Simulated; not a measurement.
# ε₂ of SiO₂: r²SCAN, PBE and LDA compared

SiO₂, trigonal, space group P3₂21 (No. 154), a = 4.916 Å and c = 5.408 Å. The same cell was run with r²SCAN, PBE and LDA on 6 × 6 × 4 k-points, from independent transitions between the bands. The plot shows ε₂ for a field across the optic axis.

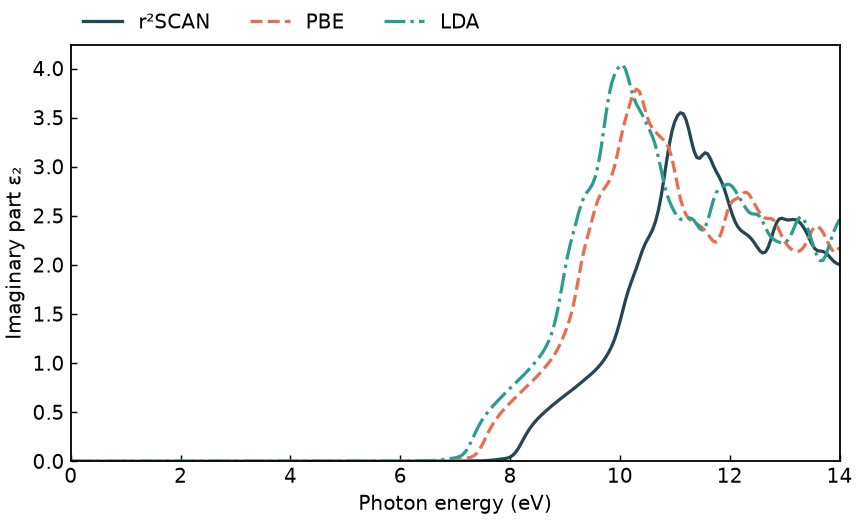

```
functional  smallest vertical gap (eV)  ε∞, field across the optic axis  one peak of ε₂ (eV)
    r²SCAN                        6.95                             2.41                 11.1
       PBE                        6.30                             2.56                 10.3
       LDA                        6.07                             2.63                 10.0
```

r²SCAN opens the widest vertical gap, 6.95 eV, 0.88 eV more than LDA, and has the lowest ε∞. Moved up by 1.10 eV, the curve of LDA stays within 13 % of the tallest peak from that of r²SCAN. Small bumps can be left over from the k-mesh. The attraction between electron and hole is left out; with a gap this wide it binds excitons that shape the first part of a measured spectrum. Local fields are left out. With r²SCAN the smallest gap of all, 6.65 eV on the mesh, is indirect; the weak absorption that sets in there needs phonons and is missing here. All of these functionals as a rule give too small a gap.

Values given without a source come from calculations.

Measured cost of the runs behind these results (SCF and optical response, SiO2, 9 atoms, k-mesh 5×5×4, dense mesh 6×6×4), all on 4 threads of Intel Xeon Platinum 8488C (Sapphire Rapids), shared host:

| level | cutoff | wall time |
| --- | --- | --- |
| PBE | 420 eV | 26 s |
| LDA | 420 eV | 34 s |
| r2SCAN | 500 eV | 46 s |
